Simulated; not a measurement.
# Phonon transport in TlCl (Pm-3m)

How well does the lattice of TlCl conduct heat?

Main program and level: unnamed code; DFT PBE, scalar-relativistic, plane waves, PAW.

The database entry behind the starting cell differs from later determinations by our own check (0.1 to 0.3 % short, probably kX units), so it need not match the best structure at ambient conditions.

**1. Starting point**

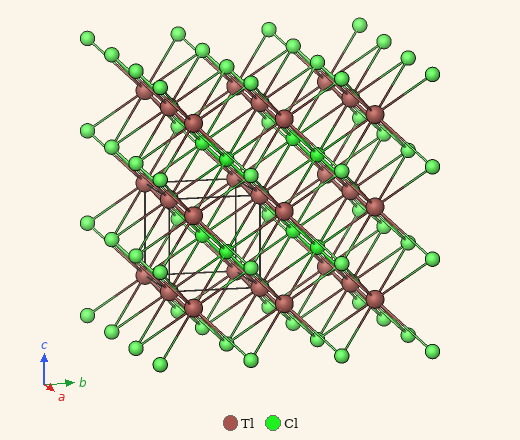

Start, viewed slightly off an axis; thallium brown, chlorine green. 2×2×2 cells are drawn. Some periodic images of atoms are drawn too.

**2. A first coarse run**

A cheap single point shows whether the cell is a metal or an insulator and how far it is from rest; that sets the k-mesh and the occupations of what follows.

The input, input.yaml:

```yaml
crystal:
  lattice:
    - [3.834, 0.0, 0.0]
    - [0.0, 3.834, 0.0]
    - [0.0, 0.0, 3.834]
  atoms:
    - { symbol: Tl, position: [0.0, 0.0, 0.0] }
    - { symbol: Cl, position: [0.5, 0.5, 0.5] }
kpoints:
  mp_grid: { grid: [6, 6, 6] }
hamiltonian:
  xc: pbe
scf:
  occupations: { method: gaussian, width: 0.1 }
output:
  forces: true
  stress: true
  eigenvalues: true
```

Command:

```sh
dft run input.yaml --threads 8 --pin off --max-ram 30720MiB --backend cpu --events-out ev --progress --plain --runs-dir out
```

Numbers of over 12 decimals in the logs are rounded to 6 here.

Output:

```text
Engine: dft, aarch64-unknown-linux-gnu
Pseudopotentials: kind: paw
Pseudopotential: Tl, paw, valence charge 13, recommended cutoff 420 eV (normal), Tl.paw
Pseudopotential: Cl, paw, valence charge 7, recommended cutoff 420 eV (normal), Cl.paw
Functional definition: PBE
  parameter kappa = 0.804
  parameter beta = 0.066725
  exchange = pbe_x(kappa = kappa, mu = beta*pi^2/3)
  correlation = pbe_c(beta = beta)
Crystal: 2 atoms, lattice volume = 56.358 Å³
Basis set: ecut = 420 eV, 1141 PW (Γ), exchange–correlation on 54×54×54 points (8 copies of the dense FFT grid, shifted against one another)
Bands: 14, of which v1, the nominal top of the filled ones, is band 10 counted from 1 (9 counted from 0)
Symmetry: 48 space group operations
Space group: Pm-3m (ITA 221), of the structure as read, at distance tolerance 3.8e-5 Å
k-points: 20 of 216
Non-local potential: Tl, projectors of the file, l = 0: 2, l = 1: 2, l = 2: 2, l = 3: 1
Non-local potential: Cl, projectors of the file, l = 0: 2, l = 1: 2, l = 2: 2
PAW form: soft (Blöchl's): semilocal exchange-correlation on the pseudo side does not see the compensation charge
PAW one-centre angular grid: Tl, 590 points (default); XC on 64 Gauss nodes
PAW one-centre angular grid: Cl, 110 points (default); XC on 64 Gauss nodes
Initial density: superposition of atomic densities (neutral atoms: chi_scale 0, normalization atom), corrected by the library's trained network
Initial wavefunctions: pseudopotential atomic-orbital guess
Functional: x = pbe(κ = 0.804, μ = 0.219515), c = pbe(β = 0.066725)
SCF iter   1: F=—  HF=-12525.599185 eV  |F-HF|=—  |Δ(HF+E_count)|=         —  Δρ=4.59e-4  dr2=9.86e-5  ethr=1.77e-3  ⟨swp⟩=5.8  Hψ=1543  notcnv=0
preconditioner: auto → none  [insulator: Δε(μ)=2.064 eV  Ē_g=13.440 eV  σ=0.100 eV  W_gap=1.00  n_scr=6 (ndim 8)  ℏωp=22.1 eV  f_vac=0.000  D(μ)=0.00/eV (n_scr^D=0)  ε∞_Penn≈3.7]
SCF iter   2: F=—  HF=-12525.598514 eV  |F-HF|=—  |Δ(HF+E_count)|=   6.71e-4  Δρ=9.33e-4  dr2=9.26e-4  ethr=4.93e-7  ⟨swp⟩=3.0  Hψ=701  notcnv=0
SCF iter   3: F=—  HF=-12525.598352 eV  |F-HF|=—  |Δ(HF+E_count)|=   1.62e-4  Δρ=6.05e-4  dr2=3.89e-4  ethr=4.93e-7  ⟨swp⟩=2.0  Hψ=480  notcnv=0
SCF iter   4: F=—  HF=-12525.598265 eV  |F-HF|=—  |Δ(HF+E_count)|=   8.70e-5  Δρ=2.61e-4  dr2=6.99e-5  ethr=4.93e-7  ⟨swp⟩=2.0  Hψ=480  notcnv=0
SCF iter   5: F=—  HF=-12525.598258 eV  |F-HF|=—  |Δ(HF+E_count)|=   7.17e-6  Δρ=1.72e-4  dr2=1.98e-5  ethr=3.49e-7  ⟨swp⟩=2.0  Hψ=480  notcnv=0
SCF iter   6: F=—  HF=-12525.598281 eV  |F-HF|=—  |Δ(HF+E_count)|=   2.32e-5  Δρ=2.82e-4  dr2=7.92e-5  ethr=9.91e-8  ⟨swp⟩=2.0  Hψ=480  notcnv=0  recentre
SCF iter   7: F=—  HF=-12525.598260 eV  |F-HF|=—  |Δ(HF+E_count)|=   2.10e-5  Δρ=1.12e-4  dr2=1.24e-5  ethr=9.91e-8  ⟨swp⟩=2.0  Hψ=480  notcnv=0
SCF iter   8: F=—  HF=-12525.598257 eV  |F-HF|=—  |Δ(HF+E_count)|=   3.33e-6  Δρ=4.03e-5  dr2=1.67e-6  ethr=6.18e-8  ⟨swp⟩=1.9  Hψ=348  notcnv=0
SCF iter   9: F=—  HF=-12525.598256 eV  |F-HF|=—  |Δ(HF+E_count)|=   4.77e-7  Δρ=1.12e-5  dr2=1.26e-7  ethr=8.37e-9  ⟨swp⟩=2.0  Hψ=327  notcnv=0
SCF iter  10: F=-12525.598256 eV  HF=-12525.598256 eV  |F-HF|=5.46e-12  |Δ(HF+E_count)|=   3.55e-8  Δρ=1.81e-7  dr2=9.76e-12  ethr=5.00e-10  ⟨swp⟩=4.0  Hψ=900  notcnv=0
SCF 1 converged in 10 iterations: F = -12525.598256 eV  dr2 = 9.76e-12
  greatest PAW one-centre occupation: 0.967 electrons in one spin orbital (limit 2), on the Tl atom at site 0 (counted from 0), in its partial waves of l = 2
SCF converged after 10 iterations
Free energy (F): -12525.598256 eV
Harris-Foulkes:  -12525.598256 eV  (|F-HF|=5.46e-12)
Internal energy: -12525.598256 eV  (E = F + TS)
E sigma→0 (E₀):  -12525.598256 eV
Fermi energy:    6.254441 eV
--- Per-component energies (eV) ---
  E_band       = -38.678565
  E_kinetic    = 492.402877
  E_local      = -1191.408687  (includes V_loc(G=0)·N_el)
  E_nonlocal   = 346.413878
  E_hartree    = 422.036284
  E_xc         = -338.478320
  E_vxc        = -264.502121  (∫ρ·V_xc dr)
  E_paw        = -10820.950561  (= ΣΔE_a)
  E_vpaw       = -265.657177  (= ΣTr[D̂ρ^β])
  E_aug_tail   = 0.000124  (compensation charges beyond the density's cutoff)
  E_ewald      = -1435.613851
  E_smearing   = -0.000000  (= −TS)
  E_closure    = 0.000000  (closes the sum)
  Σ components = -12525.598256   (vs F -12525.598256, Δ=0.00e0)
--- Forces (eV/Å), atoms counted from 1 ---
  atom   1  Tl    -0.00000000     0.00000000     0.00000000
  atom   2  Cl     0.00000000    -0.00000000    -0.00000000
  max |Σ_I F_I| component: 6.90e-31 eV/Å
--- Stress (GPa, compression-positive) ---
        1.293478      -0.000000       0.000000
        0.000000       1.293478       0.000000
        0.000000       0.000000       1.293478
  P = ⅓ Tr σ = 1.2935 GPa (12.935 kbar)
--- Band table (eV; the first three rows and the last of 20) ---
  k-point 0: bands = [... 6 lower, 0.6618, 3.6828, 3.6828, 3.6828, 13.0062, 13.0062, 13.0344, 13.0344]
  k-point 1: bands = [... 6 lower, 0.4206, 3.7847, 3.7847, 3.9116, 10.8558, 12.7132, 12.7132, 13.1716]
  k-point 2: bands = [... 6 lower, -0.0236, 4.0001, 4.0001, 4.5735, 8.5494, 12.0787, 12.0787, 13.6074]
  k-point 19: bands = [... 6 lower, 3.0662, 3.1929, 3.1929, 3.1929, 7.7492, 7.7492, 7.7492, 18.0493]
```

Wall time 0.95 s (8 threads of Arm Neoverse V1, shared host); peak memory 0.32 GiB; 2.4 s of CPU time.

This step gave:

| Property | Result |
| --- | --- |
| pressure | 1.293 GPa |
| gap on the k-mesh | 2.075 eV |
| volume per atom | 28.18 Å³ |

The start is under 1.3 GPa at this level and looks like an insulator or semiconductor on this mesh.

**3. Relaxation**

Phonons are second derivatives about a minimum, so cell and atoms are relaxed first, inside the symmetry of the start.

input.yaml, the sections that differ from step 2:

```yaml
kpoints:
  mp_grid: { grid: [8, 8, 8] }
scf:
  occupations: { method: gaussian, width: 0.02 }
relax:
  adjacent_minimum: "off"
  f_tol: 0.005
  max_steps: 80
  cell: { stress_tol: 0.05 }
# crystal, hamiltonian, output: as in step 2
```

Output:

```text
[...]
Crystal: 2 atoms, lattice volume = 56.358 Å³
Basis set: ecut = 420 eV, 1141 PW (Γ), exchange–correlation on 54×54×54 points (8 copies of the dense FFT grid, shifted against one another)
Bands: 14, of which v1, the nominal top of the filled ones, is band 10 counted from 1 (9 counted from 0)
Symmetry: 48 space group operations
[...]
k-points: 35 of 512
[...]
SCF iter   1: F=—  HF=-12525.599466 eV  |F-HF|=—  |Δ(HF+E_count)|=         —  Δρ=4.56e-4  dr2=9.73e-5  ethr=1.77e-3  ⟨swp⟩=6.3  Hψ=2755  notcnv=0
[...]
SCF iter   9: F=-12525.598580 eV  HF=-12525.598580 eV  |F-HF|=6.49e-8  |Δ(HF+E_count)|=   3.29e-7  Δρ=9.03e-6  dr2=8.17e-8  ethr=5.00e-10  ⟨swp⟩=3.5  Hψ=1930  notcnv=0
SCF 1 converged in 9 iterations: F = -12525.598580 eV  dr2 = 8.17e-8
[...]
relax step   1: F+E_penalty+E_count = -12525.59857988 eV  Δ(F+E_penalty+E_count) = +0.000e0 eV  max|allowed force component| = 5.900e-30 eV/Å  Δτ_max = 0.0000 Å  P = +1.288 GPa  Ω = 56.358 Å³  (9 SCF iters, dr2 threshold 1.00e-7 eV, accepted)
Crystal: 2 atoms, lattice volume = 58.100 Å³
[...]
iter 1 solved again at ethr=1.07e-5 eV; its pass at ethr=3.10e-3 eV (dr2=2.15e-3 eV) is discarded
[...]
SCF iter   5: F=-12525.607814 eV  HF=-12525.607814 eV  |F-HF|=3.62e-8  |Δ(HF+E_count)|=   1.08e-7  Δρ=7.42e-6  dr2=2.16e-8  ethr=1.00e-9  ⟨swp⟩=5.0  Hψ=2166  notcnv=0
SCF 2 converged in 5 iterations: F = -12525.607814 eV  dr2 = 2.16e-8
relax step   2: F+E_penalty+E_count = -12525.60781448 eV  Δ(F+E_penalty+E_count) = -9.235e-3 eV  max|allowed force component| = 1.578e-30 eV/Å  Δτ_max = 0.0000 Å  P = +0.482 GPa  Ω = 58.100 Å³  energy of the carried Pulay correction = -2.498e-4 eV  (5 SCF iters, dr2 threshold 2.00e-7 eV, accepted)
Crystal: 2 atoms, lattice volume = 59.193 Å³
Basis set: ecut = 420 eV, 1189 PW (Γ), exchange–correlation on 54×54×54 points (8 copies of the dense FFT grid, shifted against one another)
[...]
SCF iter   4: F=-12525.609437 eV  HF=-12525.609437 eV  |F-HF|=3.67e-8  |Δ(HF+E_count)|=   2.52e-6  Δρ=1.28e-5  dr2=1.21e-7  ethr=1.00e-9  ⟨swp⟩=3.7  Hψ=2239  notcnv=0
SCF 3 converged in 4 iterations: F = -12525.609437 eV  dr2 = 1.21e-7
relax step   3: F+E_penalty+E_count = -12525.60943703 eV  Δ(F+E_penalty+E_count) = -1.623e-3 eV  max|allowed force component| = 3.944e-31 eV/Å  Δτ_max = 0.0000 Å  P = +0.046 GPa  Ω = 59.193 Å³  energy of the carried Pulay correction = -4.003e-4 eV  (4 SCF iters, dr2 threshold 2.00e-7 eV, accepted)
[...]
SCF iter   1: F=—  HF=-12525.609846 eV  |F-HF|=—  |Δ(HF+E_count)|=         —  Δρ=7.27e-5  dr2=6.81e-7  ethr=5.57e-6  ⟨swp⟩=2.9  Hψ=3945  notcnv=0
eigensolver tolerance schedule: the retry pair's looser diagonalisation over-reported the residual by 1633.47 of it (diagonalisation noise at an unbounded share of the residual, at the tolerance the schedule requests for it); recorded, not acted on — ethr = c·dr2/N_el stays at c = 1.0e-1
[...]
SCF iter   2: F=—  HF=-12525.609839 eV  |F-HF|=—  |Δ(HF+E_count)|=   6.26e-6  Δρ=3.53e-5  dr2=1.62e-7  ethr=3.41e-9  ⟨swp⟩=2.2  Hψ=819  notcnv=0
[...]
SCF iter   6: F=-12525.609841 eV  HF=-12525.609841 eV  |F-HF|=3.64e-12  |Δ(HF+E_count)|=  1.84e-10  Δρ=4.70e-8  dr2=1.04e-12  ethr=1.00e-12  ⟨swp⟩=6.0  Hψ=2127  notcnv=0
SCF 4 converged in 6 iterations: F = -12525.609841 eV  dr2 = 1.04e-12
relax step   4: F+E_penalty+E_count = -12525.60984051 eV  Δ(F+E_penalty+E_count) = -4.035e-4 eV  max|allowed force component| = 1.011e-30 eV/Å  Δτ_max = 0.0000 Å  P = +0.045 GPa  Ω = 59.193 Å³  stress off target by 4.46e-2 GPa  SCF on the basis re-selected at this cell (its energy is not comparable with the rows above)  (6 SCF iters)
basis re-selected at this cell: Δ(F+E_penalty+E_count) = -4.035e-4 eV, ΔP = -0.001 GPa vs the last step (what re-selecting the basis moved, of the pressure what is left beyond the Pulay correction that the steps carried, after the strain that the cell walked since its last selection, with what the two solves' SCF thresholds leave and, on support functions, any second-order correction that the steps lacked; it is no m [...]
SCF converged after 6 iterations
Free energy (F): -12525.609841 eV
[...]
Internal energy: -12525.609841 eV  (E = F + TS)
E sigma→0 (E₀):  -12525.609841 eV
Fermi energy:    5.656906 eV
[...]
--- Stress (GPa, compression-positive) ---
        0.044642       0.000000       0.000000
       -0.000000       0.044642      -0.000000
        0.000000      -0.000000       0.044642
  P = ⅓ Tr σ = 0.0446 GPa (0.446 kbar)
--- Band table (eV; the first three rows and the last of 35) ---
  k-point 0: bands = [... 6 lower, 0.1218, 3.2504, 3.2504, 3.2504, 12.1948, 12.1948, 12.1948, 12.4721]
  k-point 1: bands = [... 6 lower, 0.0116, 3.3037, 3.3037, 3.3521, 10.7339, 12.0355, 12.0355, 12.5696]
  k-point 2: bands = [... 6 lower, -0.2475, 3.4368, 3.4368, 3.6728, 8.9736, 11.6474, 11.6474, 12.8480]
  k-point 34: bands = [... 6 lower, 2.3546, 2.7784, 2.7784, 2.7784, 7.2713, 7.2713, 7.2713, 17.1352]
--- Relaxed structure (3 steps of the walk, 3 accepted, 1 SCFs on fresh bases) ---
  F+E_penalty+E_count = -12525.60984051 eV   max|allowed force component| = 1.011e-30 eV/Å   (the final SCF, on the basis selected at the relaxed cell)
  cell:  # Å, volume = 59.1934 Å³
    - [3.897244, 0, 0]
    - [0, 3.897244, 0]
    - [0, 0, 3.897244]
  atoms:
    - { symbol: Tl, position: [0, 0, 0] }
    - { symbol: Cl, position: [0.5, 0.5, 0.5] }
```

The job ended after 2.2 s (8 threads; peak memory 0.37 GiB; 9.9 s of CPU time).

Step by step:

```tsv
step	energy less that of the first step (eV)	largest force component (eV/Å)	pressure (GPa)	volume (Å³)
1	0.0000	0.0000	1.29	56.36
2	-0.0092	0.0000	0.48	58.10
3	-0.0109	0.0000	0.05	59.19
4*	-0.0113	0.0000	0.04	59.19
```

Relaxation steps marked * repeat the geometry before them on a plane-wave basis chosen anew for their cell, so energy and pressure can jump there.

The run keeps the 48 symmetry operations that it works with, so distortions that break them were not tested.

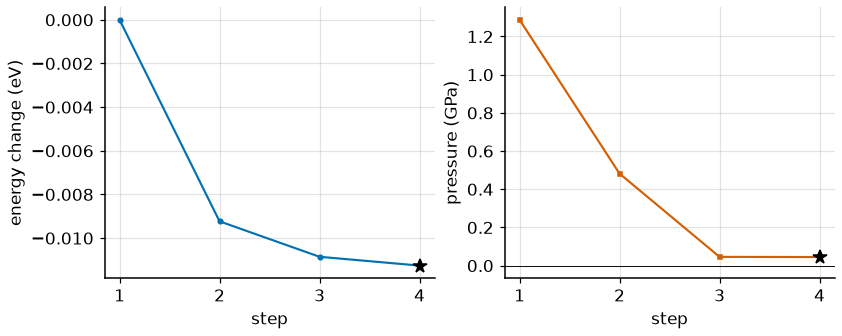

Energy and pressure along the relaxation. Stars mark steps on a basis chosen anew.

```tsv
conventional cell, symmetrised	before	after	change
a (Å)	3.834	3.897	+1.6 %
b (Å)	3.834	3.897	+1.6 %
c (Å)	3.834	3.897	+1.6 %
volume (Å³/atom)	28.18	29.60	+5.0 %
```

Final coordinates:

```xyz
2
Lattice="3.8972 0.0000 0.0000 0.0000 3.8972 0.0000 0.0000 0.0000 3.8972" Properties=species:S:1:pos:R:3 pbc="T T T"
Tl    0.0000    0.0000    0.0000
Cl    1.9486    1.9486    1.9486
```

Numbers from this step:

| Property | Result |
| --- | --- |
| pressure | 0.04464 GPa |
| gap on the k-mesh | 2.193 eV |
| volume per atom | 29.60 Å³ |

The relaxation ends with a pressure of 0.04 GPa.

**4. Relaxing to small residual forces and stress**

The relaxation is repeated with tighter thresholds on force and stress, since phonons are sensitive to what is left; a change of mesh or smearing in the input moves the cell too.

The input, input.yaml:

```yaml
crystal:
  lattice:
    - [3.8972444307, 0.0, 0.0]
    - [0.0, 3.8972444307, 0.0]
    - [0.0, 0.0, 3.8972444307]
  atoms:
    - { symbol: Tl, position: [0.0, 0.0, 0.0] }
    - { symbol: Cl, position: [0.5, 0.5, 0.5] }
kpoints:
  mp_grid: { grid: [9, 9, 9] }
hamiltonian:
  xc: pbe
scf:
  occupations: { method: fixed }
output:
  forces: true
  stress: true
  eigenvalues: true
relax:
  adjacent_minimum: "off"
  f_tol: 0.001
  max_steps: 60
  cell: { stress_tol: 0.01 }
```

Output:

```text
[...]
Crystal: 2 atoms, lattice volume = 59.193 Å³
Basis set: ecut = 420 eV, 1189 PW (Γ), exchange–correlation on 54×54×54 points (8 copies of the dense FFT grid, shifted against one another)
Bands: 14, of which v1, the nominal top of the filled ones, is band 10 counted from 1 (9 counted from 0)
Symmetry: 48 space group operations
[...]
k-points: 35 of 729
[...]
k-point 34: bands = [... 6 lower, 2.1211, 2.7418, 2.7510, 2.7510, 7.3893, 7.3893, 7.6958, 16.6449]
--- Relaxed structure (3 steps of the walk, 3 accepted, 1 SCFs on fresh bases) ---
[...]
cell:  # Å, volume = 59.3098 Å³
    - [3.899799, 0, 0]
    - [0, 3.899799, 0.0]
    - [0, 0.0, 3.899799]
  atoms:
    - { symbol: Tl, position: [0, 0, 0] }
    - { symbol: Cl, position: [0.500000, 0.500000, 0.500000] }
[key lines of the parts left out:]
SCF converged after 9 iterations
Free energy (F): -12525.609875 eV
Fermi energy:    4.443107 eV
P = ⅓ Tr σ = 0.0002 GPa (0.002 kbar)
```

Run time: 1.7 s. Hardware: 8 threads; peak memory 0.37 GiB.

Little changed from the start: no atom moved by 0.005 Å and no cell edge by 0.1 %.

Numbers from this step:

| Item | Value |
| --- | --- |
| pressure | 2.02e-4 GPa |
| gap on the k-mesh | 2.450 eV |
| volume per atom | 29.65 Å³ |

The residual pressure is 2.0e-4 GPa, small enough for phonons.

[end of part 1 of 2]

[Logs are printed without paths, hosts, clocks, repeated set-up lines and the standing remarks that a program may print on its own settings, such as how far it seeks lower states.]

[Hosts, paths, dates, database ids (printed as entryN), source tags and the programs' standing remarks are cut or masked in the printed files.]

[A step with changed settings may run another functional than the one named; its input shows which.]
